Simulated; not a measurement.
# BH₅OSi: one molecule under many settings, part 2 of 2

Gaussian basis; the settings change from run to run. The steps go on from the part before.

**9. HSE06/def2-SVPD**

This run has atoms shaken by 0.03 Å, D3(BJ) dispersion, the search for lower states set to light.

Contents of in.yaml:

```yaml
crystal:
  periodic: [false, false, false]
  atoms:
    - {symbol: O, position_ang: [-1.399361, 0.189570, -1.189215]}
    - {symbol: B, position_ang: [-0.346102, 0.623149, -0.470418]}
    - {symbol: Si, position_ang: [0.724869, -0.686560, 0.766062]}
    - {symbol: H, position_ang: [-1.800369, 0.894621, -1.759808]}
    - {symbol: H, position_ang: [0.017761, 1.771620, -0.575473]}
    - {symbol: H, position_ang: [0.605721, -0.134135, 2.057020]}
    - {symbol: H, position_ang: [2.138321, -0.706728, 0.286926]}
    - {symbol: H, position_ang: [0.121810, -2.057992, 0.719423]}
basis:
  gaussian: {orbitals: def2-SVPD}
hamiltonian: {xc: {name: HSE06}, dispersion: d3bj}
scf: {lower_state_search: light}
output: {forces: true}
```

On the command line:

```console
$ dft run in.yaml --threads 2 --pin off --events-out ev --progress --plain --max-ram 4352MiB
```

The program printed:

```text
Functional definition: HSE06
  name "HSE06"
  cite "Heyd, Scuseria & Ernzerhof, J. Chem. Phys. 118, 8207 (2003) doi:10.1063/1.1564060"
  cite "Krukau, Vydrov, Izmaylov & Scuseria, J. Chem. Phys. 125, 224106 (2006) doi:10.1063/1.2404663"
  cite "Heyd & Scuseria, J. Chem. Phys. 120, 7274 (2004) doi:10.1063/1.1668634"
  cite "Ernzerhof & Perdew, J. Chem. Phys. 109, 3313 (1998) doi:10.1063/1.476928"
  cite "Perdew, Burke & Ernzerhof, Phys. Rev. Lett. 77, 3865 (1996) doi:10.1103/PhysRevLett.77.3865"
  parent pbe
  parameter a = 0.25
  parameter omega = 0.11/bohr
  # The whole range is PBE's own exchange, as in plane waves. The composition of these papers is wPBEh.
  exchange = pbe_x - a*pbe_x_sr(omega) + a*exact_x_sr(omega)
  correlation = pbe_c
909 factors; their error is unknown
146 factors; integrals over basis functions are off by at most 5.0e-7 eV
mean field evaluation 1: about -10667.7976 eV, gradient 4.4e1 eV
mean field evaluation 2: about -10659.7558 eV, gradient 7.8e1 eV
mean field evaluation 4: about -10671.4393 eV, gradient 2.4e0 eV
mean field evaluation 8: about -10671.5255 eV, gradient 1.9e-2 eV
mean field -10671.52553172 eV, -392.1713298710 hartree, gradient 4.3e-5 eV, S^2 0.000000; 0 other end points of the search recorded, 0 dependent functions left out
the calculation of the forces begins
reference -10671.52557879 eV, -392.1713316006 hartree; 16, 16 occupied and 91, 91 virtual orbitals, 909 factors
Total energy: -10671.60427795 eV, -392.1742237415 hartree
Atom 0 at    -1.399361     0.189570    -1.189215 Å, force    -0.682211     0.937123    -0.838608 eV/Å
Atom 1 at    -0.346102     0.623149    -0.470418 Å, force     0.665255    -0.536261     0.337972 eV/Å
Atom 2 at     0.724869    -0.686560     0.766062 Å, force    -0.818360    -0.106271    -2.353947 eV/Å
Atom 3 at    -1.800369     0.894621    -1.759808 Å, force     0.510045    -0.987690     0.796755 eV/Å
Atom 4 at     0.017761     1.771620    -0.575473 Å, force    -0.041138     0.191263    -0.002726 eV/Å
Atom 5 at     0.605721    -0.134135     2.057020 Å, force     0.088304     0.561079     1.816257 eV/Å
Atom 6 at     2.138321    -0.706728     0.286926 Å, force     0.104340    -0.061558     0.143057 eV/Å
Atom 7 at     0.121810    -2.057992     0.719423 Å, force     0.173765     0.002315     0.101239 eV/Å
Dipole moment:    -0.153385     0.287149    -0.203880 e Å
```

It took 1.8 s on 2 threads of Arm Neoverse V1, shared host.

Largest force 2.494 eV/Å, dipole 1.85 D.

**10. SPW92/ANO-RCC-VTZP**

This run has unrestricted orbitals, density fitting with def2-universal-jkfit.

Contents of in.yaml:

```yaml
crystal:
  periodic: [false, false, false]
  atoms:
    - {symbol: O, position_ang: [-1.370828, 0.201299, -1.193391]}
    - {symbol: B, position_ang: [-0.317214, 0.639015, -0.470807]}
    - {symbol: Si, position_ang: [0.674406, -0.657886, 0.730444]}
    - {symbol: H, position_ang: [-1.778939, 0.884435, -1.733917]}
    - {symbol: H, position_ang: [0.014047, 1.795743, -0.555767]}
    - {symbol: H, position_ang: [0.641925, -0.162223, 2.137042]}
    - {symbol: H, position_ang: [2.108697, -0.718711, 0.324967]}
    - {symbol: H, position_ang: [0.120006, -2.038872, 0.705628]}
basis:
  gaussian: {orbitals: ANO-RCC-VTZP, fitting: {mean_field: def2-universal-jkfit}}
magnetization: {spin_polarized: true, initial_magnetization: 0}
hamiltonian: {xc: {name: SPW92}}
output: {forces: true}
```

The command is unchanged.

The program printed:

```text
Functional definition: SPW92
  name "SPW92"
  cite "Dirac, Proc. Camb. Phil. Soc. 26, 376 (1930) doi:10.1017/S0305004100016108"
  cite "Slater, Phys. Rev. 81, 385 (1951) doi:10.1103/PhysRev.81.385"
  cite "Perdew & Wang, Phys. Rev. B 45, 13244 (1992) doi:10.1103/PhysRevB.45.13244"
  exchange = slater_x
  correlation = pw_c
370 factors; integrals over basis functions are off by at most 9.3e-1 eV
mean field evaluation 1: about -10641.3704 eV, gradient 3.9e1 eV
mean field evaluation 2: about -10618.7853 eV, gradient 8.5e1 eV
mean field evaluation 4: about -10647.1252 eV, gradient 4.3e0 eV
mean field evaluation 8: about -10647.2360 eV, gradient 6.7e-2 eV
mean field -10647.23600181 eV, -391.2787061107 hartree, gradient 7.4e-5 eV, S^2 0.000000; 0 other end points of the search recorded, 0 dependent functions left out
the calculation of the forces begins
reference -10647.23605289 eV, -391.2787079878 hartree; 16, 16 occupied and 148, 148 virtual orbitals, 370 factors
Total energy: -10647.23605289 eV, -391.2787079878 hartree
Relativity: scalar
Atom 0 at    -1.370828     0.201299    -1.193391 Å, force     0.446344    -0.356239     0.473101 eV/Å
Atom 1 at    -0.317214     0.639015    -0.470807 Å, force    -0.069752    -0.335959     0.042246 eV/Å
Atom 2 at     0.674406    -0.657886     0.730444 Å, force    -0.240874     0.211309    -0.258788 eV/Å
Atom 3 at    -1.778939     0.884435    -1.733917 Å, force    -0.268768     0.417977    -0.346368 eV/Å
Atom 4 at     0.014047     1.795743    -0.555767 Å, force     0.032213     0.149757    -0.018380 eV/Å
Atom 5 at     0.641925    -0.162223     2.137042 Å, force     0.009989     0.052353     0.131388 eV/Å
Atom 6 at     2.108697    -0.718711     0.324967 Å, force     0.138921     0.003800    -0.028198 eV/Å
Atom 7 at     0.120006    -2.038872     0.705628 Å, force    -0.048073    -0.142997     0.004998 eV/Å
Dipole moment:    -0.199153     0.291011    -0.250649 e Å
```

Run time: 3.1 s. Hardware: 2 threads of Arm Neoverse V1, shared host.

Largest force 0.742 eV/Å, dipole 2.08 D, ⟨S²⟩ 0.000.

**11. The runs in one table**

| level | charge | multiplicity | geometry | functions | energy (eV) | time |
| --- | --- | --- | --- | --- | --- | --- |
| B2PLYP/def2-SVPD | 0 | 1 | shaken | 107 | -10669.794 | 5.5 s |
| revPBE/6-31++G** | 0 | 1 | relaxed | 91 | -10680.184 | 1.1 s |
| wB97/aug-cc-pVDZ | 0 | 1 | relaxed | 118 | -10682.391 | 8 s |
| revPBE/def2-SVP | 0 | 1 | relaxed | 71 | -10676.150 | 0.75 s |
| BHLYP/cc-pVTZ-DK | 1 | 2 | relaxed | 164 | -10690.880 | 20 s |
| rPW86-PBE/6-31++G** | 0 | 1 | shaken | 91 | -10693.126 | 5.5 s |
| wB97X-V/def2-SVPD | 0 | 1 | relaxed | 107 | -10676.543 | 4.6 s |
| HSE06/def2-SVPD | 0 | 1 | shaken | 107 | -10671.604 | 1.8 s |
| SPW92/ANO-RCC-VTZP | 0 | 1 | relaxed | 164 | -10647.236 | 3.1 s |

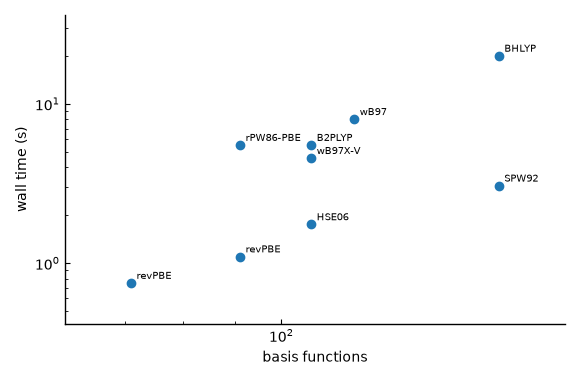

Wall time against the number of basis functions (shared host).

**12. Outcome**

The summary covers parts 1 to 2.

| quantity | value |
| --- | --- |
| runs | 9 |
| quickest | revPBE/def2-SVP, 0.75 s |
| slowest | BHLYP/cc-pVTZ-DK, 20 s |
| spread of total energies, same state and geometry | 35.2 eV |
| dipole, same state and geometry | 2.04 to 2.08 D |

In words: Run time spans a factor of 27, from revPBE/def2-SVP to BHLYP/cc-pVTZ-DK. The jobs differ in tasks and options as well as level. Total energies at one charge and spin differ by 35 eV between levels, so only differences within one level mean anything. Some of these runs are scalar-relativistic and others not, which shifts the totals of all-electron atoms past neon by eV; core potentials, where a basis has them, take the core out of the total altogether. At the PBE0-D4/def2-TZVP geometry and in the same state, runs without warnings or point charges leave forces up to 0.74 eV/Å (SPW92/ANO-RCC-VTZP), against 10.2 eV/Å where the atoms were moved. At that geometry and state the dipole changes by 2 % between the lowest and highest value.
